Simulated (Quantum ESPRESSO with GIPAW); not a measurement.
# ZrO₂: what parts the ¹⁷O shieldings of O(1) and O(2)

ZrO₂ (space group Pnma, No. 62). The magnetic shielding tensors come from a GIPAW calculation (PBEsol, Quantum ESPRESSO), after the atoms had been relaxed in the given cell. The method adds up four parts: the currents of the core electrons, of the valence electrons as smooth waves, and two corrections for what these waves miss close to the nucleus, one diamagnetic and one paramagnetic.

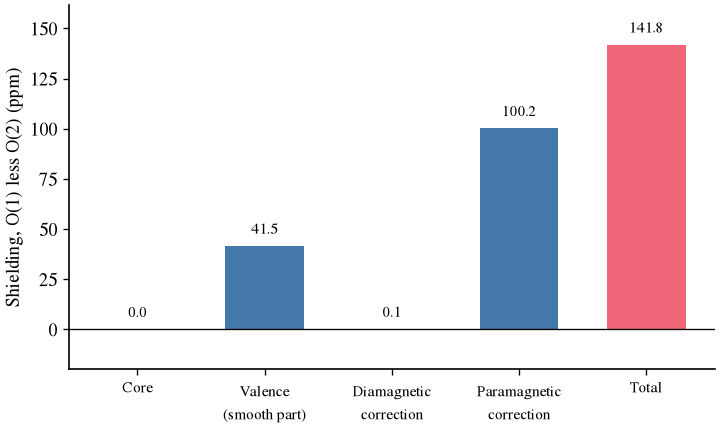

| site | neighbours | core | valence | diamagnetic corr. | paramagnetic corr. | shielding (ppm) |
| --- | --- | --- | --- | --- | --- | --- |
| O(2) | three Zr at 2.06 to 2.12 Å | 270.5 | −79.4 | 17.5 | −464.6 | −256.0 |
| O(1) | four Zr at 2.15 to 2.25 Å | 270.5 | −37.9 | 17.7 | −364.5 | −114.2 |

O(1) is shielded by 141.8 ppm more than O(2). Most of this, 100.2 ppm, comes from the paramagnetic correction. The core part is that of the free atom and so the same on both. Paramagnetic currents need empty states that the field can mix in, so they answer to bonding far more than diamagnetic ones do. ZrO₂ normally takes another structure (P2₁/c).

Measured cost of this study's runs, whether or not they are used above (PBEsol, ZrO2, 12 atoms, k-mesh 3×5×4, cutoff 55 Ry), all on 4 MPI ranks of Arm Neoverse V2, shared host:

| program | run | wall time |
| --- | --- | --- |
| Quantum ESPRESSO's pw.x | SCF | 2 min |
| Quantum ESPRESSO's gipaw.x | NMR shieldings | 12 min |

Each time is that of one step. Some steps read the files of earlier runs, which need not all be listed here.

[This study's Quantum ESPRESSO runs used a patched development version (8.0dev).]
